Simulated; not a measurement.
## Si (Fd-3m): V_Si, q = 0

One charge state (0) of a vacancy in Si (Fd-3m), run in a cell of 54 host atoms with 1 Si taken out.

Method: plane-wave PAW DFT, PBEsol; relaxation and single points of a defect supercell.

## 1. Starting point

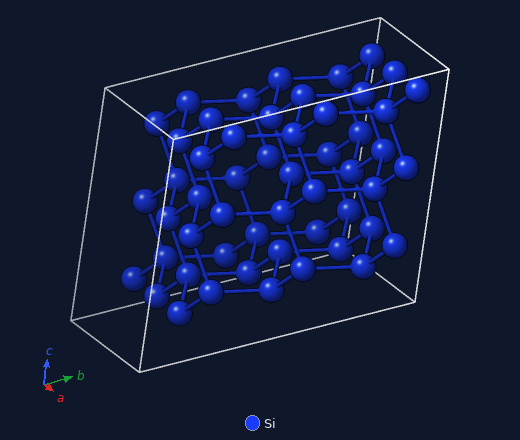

Start, viewed slightly off an axis; silicon blue.

The cell holds 53 atoms: 53 Si. Its edges and angles: a = 11.527 Å, b = 11.527 Å, c = 11.527 Å, α = 60.0°, β = 60.0°, γ = 60.0°. It derives from Si (space group Fd-3m). Nearest the centre at fractional (0.500, 0.500, 0.500): Si25 at 2.35 Å, Si21 at 2.35 Å, Si9 at 2.35 Å, Si27 at 2.35 Å, Si39 at 3.84 Å, Si45 at 3.84 Å, Si33 at 3.84 Å, Si31 at 3.84 Å.

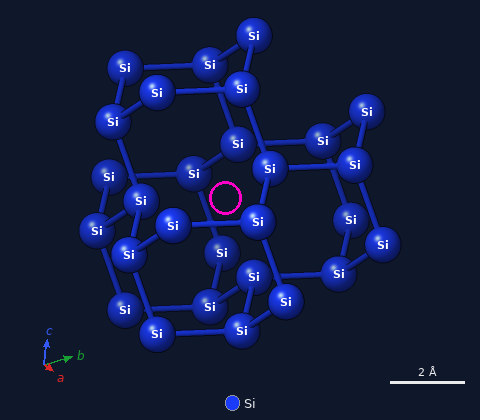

The atoms within 5 Å of the centre. A ring marks the centre wherever it is empty.

Coordinates:

```xyz
53
Lattice="0.0000 8.1506 8.1506 8.1506 0.0000 8.1506 8.1506 8.1506 0.0000" Properties=species:S:1:pos:R:3 pbc="T T T"
Si    4.0753    4.0753    4.0753
Si    2.7169    2.7169    2.7169
Si    6.7922    6.7922    4.0753
Si    5.4337    5.4337    2.7169
Si    9.5090    9.5090    4.0753
Si    8.1506    8.1506    2.7169
Si    6.7922    4.0753    6.7922
Si    5.4337    2.7169    5.4337
Si    9.5090    6.7922    6.7922
Si    8.1506    5.4337    5.4337
Si   12.2259    9.5090    6.7922
Si   10.8674    8.1506    5.4337
Si    9.5090    4.0753    9.5090
Si    8.1506    2.7169    8.1506
Si   12.2259    6.7922    9.5090
Si   10.8674    5.4337    8.1506
Si   14.9427    9.5090    9.5090
Si   13.5843    8.1506    8.1506
Si    4.0753    6.7922    6.7922
Si    2.7169    5.4337    5.4337
Si    6.7922    9.5090    6.7922
Si    5.4337    8.1506    5.4337
Si    9.5090   12.2259    6.7922
Si    8.1506   10.8674    5.4337
Si    6.7922    6.7922    9.5090
Si    5.4337    5.4337    8.1506
Si    9.5090    9.5090    9.5090
Si   12.2259   12.2259    9.5090
Si   10.8674   10.8674    8.1506
Si    9.5090    6.7922   12.2259
Si    8.1506    5.4337   10.8674
Si   12.2259    9.5090   12.2259
Si   10.8674    8.1506   10.8674
Si   14.9427   12.2259   12.2259
Si   13.5843   10.8674   10.8674
Si    4.0753    9.5090    9.5090
Si    2.7169    8.1506    8.1506
Si    6.7922   12.2259    9.5090
Si    5.4337   10.8674    8.1506
Si    9.5090   14.9427    9.5090
Si    8.1506   13.5843    8.1506
Si    6.7922    9.5090   12.2259
Si    5.4337    8.1506   10.8674
Si    9.5090   12.2259   12.2259
Si    8.1506   10.8674   10.8674
Si   12.2259   14.9427   12.2259
Si   10.8674   13.5843   10.8674
Si    9.5090    9.5090   14.9427
Si    8.1506    8.1506   13.5843
Si   12.2259   12.2259   14.9427
Si   10.8674   10.8674   13.5843
Si   14.9427   14.9427   14.9427
Si   13.5843   13.5843   13.5843
```

Screening for the image-charge correction: ε∞ = 13.29, ε0 = 13.29, computed on the host (DFPT, PBEsol).

The cell's shortest repeat is 11.5 Å.

## 2. Geometry, PBEsol

Random displacements of about 0.05 Å break the site symmetry at the start, so that the relaxation can reach a distorted minimum if there is one. Forces are taken at the zone centre alone.

A first try with fixed occupations did not converge (60 cycles in all, 12 s). This run has a Fermi–Dirac width of 0.01 eV.

q0.relax_smeared/input.yaml

```yaml
crystal:
  lattice:
    - [0.0, 2.71686156, 2.71686156]
    - [2.71686156, 0.0, 2.71686156]
    - [2.71686156, 2.71686156, 0.0]
  atoms:
    - { symbol: Si, position: [0.75, 0.75, 0.75] }
    - { symbol: Si, position: [0.5, 0.5, 0.5] }
  supercell: [3, 3, 3]
  defects: [{ vacancy: 27 }]
basis:
  ecutwfc: 420
  xc_grid: 2
hamiltonian:
  xc: pbesol
kpoints:
  mp_grid: { grid: [1, 1, 1] }
scf:
  occupations: { method: fermi_dirac, width: 0.01 }
  max_iter: 60
output:
  forces: true
  charged_corrections: { epsilon: 13.29, static_epsilon: 13.29 }
relax:
  f_tol: 0.02
  max_steps: 80
  random_displacement: { amplitude: 0.05, seed: 6597 }
checkpoint:
  write: "../q0.relax_smeared.run"
  compress: false
  write_wavefunctions: true
  write_every: 100000
```

On the command line:

```bash
$ dft run input.yaml --threads 4 --pin off --max-ram 6594MiB --backend cpu --events-out ev --progress --plain --runs-dir out
```

Numbers of over 12 decimals in the logs are rounded to 6 here.

Log:

```text
[... repeated set-up lines and file paths are left out, and long positions are rounded to six places ...]
Engine: dft, aarch64-unknown-linux-gnu
Pseudopotentials: kind: paw
Pseudopotential: Si, paw, valence charge 4, recommended cutoff 420 eV (normal), Si.paw
Functional definition: PBEsol
  exchange = pbesol_x
  correlation = pbesol_c
Crystal: 53 atoms, lattice volume = 1082.920 Å³
Basis set: ecut = 420 eV, 21187 PW (Γ), exchange–correlation on 160×160×160 points (8 copies of the dense FFT grid, shifted against one another)
Bands: 159, of which v1, the nominal top of the filled ones, is band 106 counted from 1 (105 counted from 0)
Symmetry: 1 space group operations
k-points: 1
Non-local potential: Si, projectors of the file, l = 0: 2, l = 1: 2, l = 2: 2
PAW form: soft (Blöchl's): semilocal exchange-correlation on the pseudo side does not see the compensation charge
PAW frozen core: Si, regenerated for the run's functional, and the local potential with it (the file was generated under x = pbe(κ = 0.804, μ = 0.219515), c = pbe(β = 0.066725))
PAW one-centre angular grid: Si, 110 points (default); XC on 64 Gauss nodes
Initial density: superposition of atomic densities (neutral atoms: chi_scale 0, normalization atom), corrected by the library's trained network
Initial wavefunctions: pseudopotential atomic-orbital guess
Functional: x = pbesol(κ = 0.804, μ = 0.123457), c = pbesol(β = 0.046)
SCF iter   1: F=—  HF=-32919.507772 eV  |F-HF|=—  |Δ(HF+E_count)|=         —  Δρ=6.21e-3  dr2=2.87e0  ethr=1.77e-3  ⟨swp⟩=6.0  Hψ=736  notcnv=0  defer=13
preconditioner: auto → Resta (q_TF=auto, 2.079 Å⁻¹)  ε∞=6.2  [insulator: Δε(μ)=0.023 eV  Ē_g=7.182 eV  σ=0.010 eV  W_gap=0.51  n_scr=168 (ndim 8)  ℏωp=16.4 eV  f_vac=0.000  D(μ)=79.26/eV (n_scr^D=892)  ε∞_Penn≈6.2]
SCF iter   2: F=—  HF=-32919.154361 eV  |F-HF|=—  |Δ(HF+E_count)|=   3.53e-1  Δρ=4.26e-3  dr2=6.03e-1  ethr=1.36e-3  ⟨swp⟩=2.0  Hψ=185  notcnv=0  defer=26
SCF iter   3: F=—  HF=-32919.110902 eV  |F-HF|=—  |Δ(HF+E_count)|=   4.35e-2  Δρ=1.88e-3  dr2=1.05e-1  ethr=2.84e-4  ⟨swp⟩=2.0  Hψ=125  notcnv=0  defer=42
SCF iter   4: F=—  HF=-32919.097239 eV  |F-HF|=—  |Δ(HF+E_count)|=   1.37e-2  Δρ=1.33e-3  dr2=5.68e-2  ethr=4.97e-5  ⟨swp⟩=2.0  Hψ=158  notcnv=0  defer=42
SCF iter   5: F=—  HF=-32919.093633 eV  |F-HF|=—  |Δ(HF+E_count)|=   3.61e-3  Δρ=4.30e-4  dr2=4.71e-3  ethr=2.68e-5  ⟨swp⟩=1.0  Hψ=117  notcnv=0  defer=42
SCF iter   6: F=—  HF=-32919.093941 eV  |F-HF|=—  |Δ(HF+E_count)|=   3.08e-4  Δρ=1.52e-4  dr2=6.15e-4  ethr=2.22e-6  ⟨swp⟩=2.0  Hψ=200  notcnv=0  defer=42
SCF iter   7: F=—  HF=-32919.094003 eV  |F-HF|=—  |Δ(HF+E_count)|=   6.21e-5  Δρ=7.89e-5  dr2=1.94e-4  ethr=2.90e-7  ⟨swp⟩=2.0  Hψ=151  notcnv=0  defer=42
SCF iter   8: F=—  HF=-32919.094005 eV  |F-HF|=—  |Δ(HF+E_count)|=   1.77e-6  Δρ=2.42e-5  dr2=1.47e-5  ethr=9.13e-8  ⟨swp⟩=1.0  Hψ=117  notcnv=0  defer=42
SCF iter   9: F=-32919.094000 eV  HF=-32919.094006 eV  |F-HF|=6.01e-6  |Δ(HF+E_count)|=   1.51e-6  Δρ=1.53e-5  dr2=7.91e-6  ethr=4.72e-9  ⟨swp⟩=4.0  Hψ=382  notcnv=0
SCF 1 converged in 9 iterations: F = -32919.094000 eV  dr2 = 7.91e-6
  greatest PAW one-centre occupation: 0.649 electrons in one spin orbital (limit 2), on the Si atom at site 26 (counted from 0), in its partial waves of l = 0
relax step   1: F+E_penalty+E_count = -32919.09400009 eV  Δ(F+E_penalty+E_count) = +0.000e0 eV  max|allowed force component| = 1.259e0 eV/Å  Δτ_max = 0.0000 Å  (9 SCF iters, dr2 threshold 1.00e-5 eV, accepted)
[... the SCF cycles and remarks between the steps are left out from here to the last step ...]
relax step   2: F+E_penalty+E_count = -32920.04041854 eV  Δ(F+E_penalty+E_count) = -9.464e-1 eV  max|allowed force component| = 4.205e-1 eV/Å  Δτ_max = 0.1521 Å  (6 SCF iters, dr2 threshold 9.91e-5 eV, accepted)
relax step   3: F+E_penalty+E_count = -32920.21398837 eV  Δ(F+E_penalty+E_count) = -1.736e-1 eV  max|allowed force component| = 1.499e-1 eV/Å  Δτ_max = 0.1456 Å  (7 SCF iters, dr2 threshold 1.11e-5 eV, accepted)
relax step   4: F+E_penalty+E_count = -32920.23956373 eV  Δ(F+E_penalty+E_count) = -2.558e-2 eV  max|allowed force component| = 1.005e-1 eV/Å  Δτ_max = 0.1351 Å  (8 SCF iters, dr2 threshold 2.50e-6 eV, accepted)
relax step   5: F+E_penalty+E_count = -32920.31424827 eV  Δ(F+E_penalty+E_count) = -7.468e-2 eV  max|allowed force component| = 2.925e-1 eV/Å  Δτ_max = 0.2000 Å  (8 SCF iters, dr2 threshold 1.28e-6 eV, accepted)
relax step   6: F+E_penalty+E_count = -32920.44494371 eV  Δ(F+E_penalty+E_count) = -1.307e-1 eV  max|allowed force component| = 3.375e-1 eV/Å  Δτ_max = 0.1954 Å  (5 SCF iters, dr2 threshold 3.85e-5 eV, accepted)
relax step   7: F+E_penalty+E_count = -32920.58811623 eV  Δ(F+E_penalty+E_count) = -1.432e-1 eV  max|allowed force component| = 3.138e-1 eV/Å  Δτ_max = 0.1988 Å  (4 SCF iters, dr2 threshold 1.00e-4 eV, accepted)
relax step   8: F+E_penalty+E_count = -32920.69426924 eV  Δ(F+E_penalty+E_count) = -1.062e-1 eV  max|allowed force component| = 1.337e-1 eV/Å  Δτ_max = 0.1952 Å  (4 SCF iters, dr2 threshold 8.52e-5 eV, accepted)
relax step   9: F+E_penalty+E_count = -32920.69549223 eV  Δ(F+E_penalty+E_count) = -1.223e-3 eV  max|allowed force component| = 1.580e-1 eV/Å  Δτ_max = 0.2000 Å  (6 SCF iters, dr2 threshold 3.24e-6 eV, accepted)
relax step  10: F+E_penalty+E_count = -32920.71479857 eV  Δ(F+E_penalty+E_count) = -1.931e-2 eV  max|allowed force component| = 1.680e-1 eV/Å  Δτ_max = 0.1009 Å  (6 SCF iters, dr2 threshold 4.53e-6 eV, accepted)
relax step  11: F+E_penalty+E_count = -32920.72818591 eV  Δ(F+E_penalty+E_count) = -1.339e-2 eV  max|allowed force component| = 2.911e-2 eV/Å  Δτ_max = 0.0384 Å  (4 SCF iters, dr2 threshold 2.82e-5 eV, accepted)
relax step  12: F+E_penalty+E_count = -32920.72819085 eV  Δ(F+E_penalty+E_count) = -4.946e-6 eV  max|allowed force component| = 2.947e-2 eV/Å  Δτ_max = 0.0000 Å  (4 SCF iters, accepted)
relax step  13: F+E_penalty+E_count = -32920.72806395 eV  Δ(F+E_penalty+E_count) = +1.269e-4 eV  max|allowed force component| = 5.079e-2 eV/Å  Δτ_max = 0.0248 Å  (6 SCF iters, rejected (line search))
SCF iter   1: F=—  HF=-32920.729121 eV  |F-HF|=—  |Δ(HF+E_count)|=         —  Δρ=3.54e-4  dr2=1.26e-3  ethr=6.18e-6  ⟨swp⟩=5.0  Hψ=486  notcnv=0  defer=45
SCF iter   2: F=—  HF=-32920.728912 eV  |F-HF|=—  |Δ(HF+E_count)|=   2.09e-4  Δρ=1.93e-4  dr2=3.07e-4  ethr=5.93e-7  ⟨swp⟩=1.0  Hψ=183  notcnv=0  defer=45
SCF iter   3: F=—  HF=-32920.728816 eV  |F-HF|=—  |Δ(HF+E_count)|=   9.59e-5  Δρ=2.31e-5  dr2=8.05e-6  ethr=1.45e-7  ⟨swp⟩=2.0  Hψ=156  notcnv=0  defer=45
SCF iter   4: F=—  HF=-32920.729239 eV  |F-HF|=—  |Δ(HF+E_count)|=   4.23e-4  Δρ=5.12e-6  dr2=3.70e-7  ethr=3.80e-9  ⟨swp⟩=2.0  Hψ=219  notcnv=0  defer=45
SCF iter   5: F=-32920.729239 eV  HF=-32920.729239 eV  |F-HF|=6.06e-9  |Δ(HF+E_count)|=   8.62e-8  Δρ=1.43e-6  dr2=4.73e-8  ethr=4.72e-11  ⟨swp⟩=4.0  Hψ=481  notcnv=0
SCF 14 converged in 5 iterations: F = -32920.729239 eV  dr2 = 4.73e-8
relax step  14: F+E_penalty+E_count = -32920.72923915 eV  Δ(F+E_penalty+E_count) = -1.048e-3 eV  max|allowed force component| = 1.415e-2 eV/Å  Δτ_max = 0.0083 Å  (5 SCF iters, accepted)
NSCF: frozen V_eff on 1 k-points
the band table was solved once a step of the walk had ended and its energy, with any forces and stress, was formed, with the checks that follow a solve (841 applications of the Hamiltonian). They found nothing against the state; [...]
SCF converged after 5 iterations
Free energy (F): -32920.729239 eV
Harris-Foulkes:  -32920.729239 eV  (|F-HF|=6.06e-9)
Internal energy: -32920.729239 eV  (E = F + TS)
E sigma→0 (E₀):  -32920.729239 eV
Fermi energy:    6.290236 eV
--- Per-component energies (eV) ---
  E_band       = 217.859976
  E_kinetic    = 2166.474008
  E_local      = -1714.710121  (includes V_loc(G=0)·N_el)
  E_nonlocal   = 1375.493407
  E_hartree    = 503.618501
  E_xc         = -2895.786395
  E_vxc        = -2480.195238  (∫ρ·V_xc dr)
  E_paw        = -26449.746653  (= ΣΔE_a)
  E_vpaw       = -136.438424  (= ΣTr[D̂ρ^β])
  E_aug_tail   = 0.000303  (compensation charges beyond the density's cutoff)
  E_ewald      = -5907.745004
  E_core_change = 1.672715  (= ΣΔE_core)
  E_smearing   = -0.000000  (= −TS)
  E_closure    = 0.000000  (closes the sum)
  Σ components = -32920.729239   (vs F -32920.729239, Δ=0.00e0)
--- Forces (eV/Å), atoms counted from 1 ---
  atom   1  Si    -0.00230248    -0.00233280     0.00393556
  atom   2  Si    -0.00225891    -0.00204447     0.00078427
  [... 6 atoms left out ...]
  atom   9  Si    -0.00209292    -0.00325696     0.00273715
  [... 2 atoms left out ...]
  atom  12  Si     0.00472859    -0.01061554    -0.00498597
  [... 8 atoms left out ...]
  atom  21  Si    -0.00292295    -0.00387011     0.00456338
  atom  22  Si    -0.00350063     0.01026253    -0.00301003
  [... 2 atoms left out ...]
  atom  25  Si     0.00189210    -0.00281142    -0.00112082
  atom  26  Si    -0.00161358    -0.00108975     0.00780905
  atom  27  Si     0.00284292     0.00277960    -0.00101314
  [... 1 atom left out ...]
  atom  29  Si     0.00386179     0.00212875     0.01314707
  [... 1 atom left out ...]
  atom  31  Si     0.00549111     0.00903919    -0.00581433
  [... 1 atom left out ...]
  atom  33  Si    -0.00341021     0.00626802    -0.00179902
  [... 20 atoms left out ...]
  max |Σ_I F_I| component: 2.23e-5 eV/Å
--- Band table (eV) ---
  k-point 0: bands = ["-5.9707", "-4.8515", "-4.6178", "-4.6172", [... 151 left out ...] "9.8999", "10.2343", "10.2850", "10.2855"]
--- Relaxed structure (14 steps of the walk, 13 accepted, 0 SCFs on fresh bases) ---
  F+E_penalty+E_count = -32920.72923915 eV   max|allowed force component| = 1.415e-2 eV/Å
  atoms:
    - { symbol: Si, position: [0.247169, 0.248391, 0.255814] }
    - { symbol: Si, position: [0.164510, 0.165664, 0.171423] }
    [... 6 atoms left out ...]
    - { symbol: Si, position: [0.238863, 0.585032, 0.590759] }
    [... 2 atoms left out ...]
    - { symbol: Si, position: [0.168444, 0.498031, 0.835237] }
    [... 8 atoms left out ...]
    - { symbol: Si, position: [0.583852, 0.240036, 0.590734] }
    - { symbol: Si, position: [0.497161, 0.167570, 0.501991] }
    [... 2 atoms left out ...]
    - { symbol: Si, position: [0.627331, 0.628406, 0.115476] }
    - { symbol: Si, position: [0.495263, 0.496491, 0.167773] }
    - { symbol: Si, position: [0.583798, 0.585043, 0.590453] }
    [... 1 atom left out ...]
    - { symbol: Si, position: [0.496725, 0.497987, 0.835030] }
    [... 1 atom left out ...]
    - { symbol: Si, position: [0.495324, 0.840116, 0.167722] }
    [... 1 atom left out ...]
    - { symbol: Si, position: [0.497172, 0.833016, 0.501995] }
    [... 20 atoms left out ...]
```

Run time: 42 s. Hardware: 4 threads of Arm Neoverse V2, shared host; peak memory 0.95 GiB.

Step by step:

| step | energy less that of the first step (eV) | largest force component (eV/Å) |
| --- | --- | --- |
| 1 | 0.0000 | 1.2594 |
| 2 | -0.9464 | 0.4205 |
| 3 | -1.1200 | 0.1499 |
| 4 | -1.1456 | 0.1005 |
| 5 | -1.2202 | 0.2925 |
| 6 | -1.3509 | 0.3375 |
| 7 | -1.4941 | 0.3138 |
| 8 | -1.6003 | 0.1337 |
| 9 | -1.6015 | 0.1580 |
| 10 | -1.6208 | 0.1680 |
| 11 | -1.6342 | 0.0291 |
| 12 | -1.6342 | 0.0295 |
| 13 | -1.6341 | 0.0508 |
| 14 | -1.6352 | 0.0141 |

Relaxation step 13 was tried and not accepted.

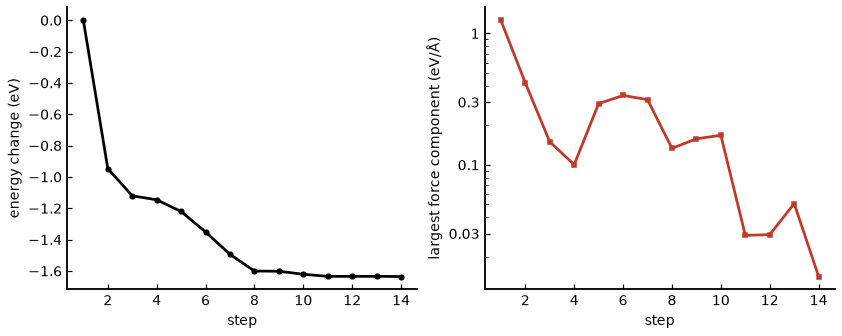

Energy and largest force along the relaxation.

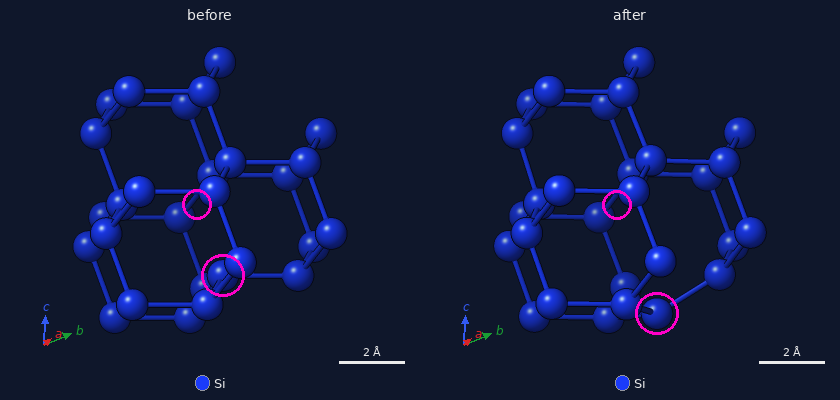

Before and after: the atoms that start within 5 Å of the centre. Si25, which moves most, is ringed if it is among them. A ring with no atom in it marks the empty centre.

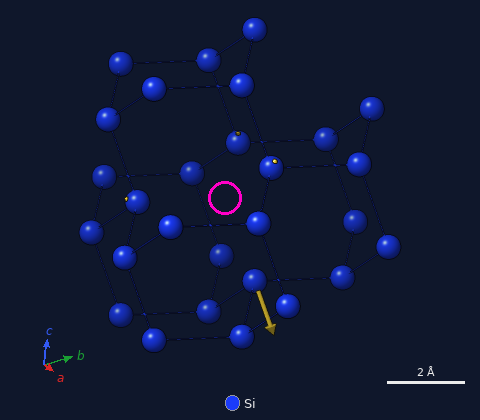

Displacements in the relaxation from the typed sites near the centre, scaled, the mean shift taken out; the longest in the cell stands for 1.28 Å. A ring marks the centre wherever it is empty.

The atoms that moved most (Å, from the sites as typed, ahead of the random displacement, the mean shift of all atoms taken out):

| atom | dx | dy | dz | length |
| --- | --- | --- | --- | --- |
| Si25 | -0.738 | -0.737 | 0.737 | 1.277 |
| Si21 | -0.030 | 0.065 | -0.065 | 0.097 |
| Si9 | 0.065 | -0.029 | -0.065 | 0.097 |
| Si27 | 0.063 | 0.063 | 0.029 | 0.093 |
| Si26 | -0.029 | -0.029 | -0.056 | 0.069 |
| Si43 | -0.028 | 0.056 | 0.028 | 0.069 |
| Si31 | 0.055 | -0.029 | 0.029 | 0.068 |
| Si50 | 0.023 | 0.023 | -0.031 | 0.045 |

The largest force component ends at 0.0141 eV/Å, within the tolerance of 0.02 eV/Å. The energy fell by 1.64 eV, counted from the randomly displaced start.

Neighbours of the ideal centre at the end:

| atom | distance (Å) |
| --- | --- |
| Si27 | 2.441 |
| Si21 | 2.447 |
| Si9 | 2.458 |
| Si25 | 3.619 |
| Si45 | 3.826 |
| Si39 | 3.828 |
| Si29 | 3.832 |
| Si33 | 3.834 |
| Si24 | 3.835 |
| Si22 | 3.837 |
| Si16 | 3.842 |
| Si12 | 3.843 |
| Si10 | 3.844 |
| Si43 | 3.868 |
| Si31 | 3.876 |
| Si26 | 3.878 |

(Part 1 of 2 ends here.)

[Logs are printed without paths, hosts, clocks, repeated set-up lines and the standing remarks that a program may print on its own settings, such as how far it seeks lower states.]

[Hosts, paths, dates, database ids (printed as entryN), source tags and the programs' standing remarks are cut or masked in the printed files.]

[A defect's name tells the site on which it was built; relaxed atoms can leave that site.]

[For some hosts the program warned that the k-mesh of the response run may be too coarse for force constants and the static dielectric constant; such warnings are not shown here.]
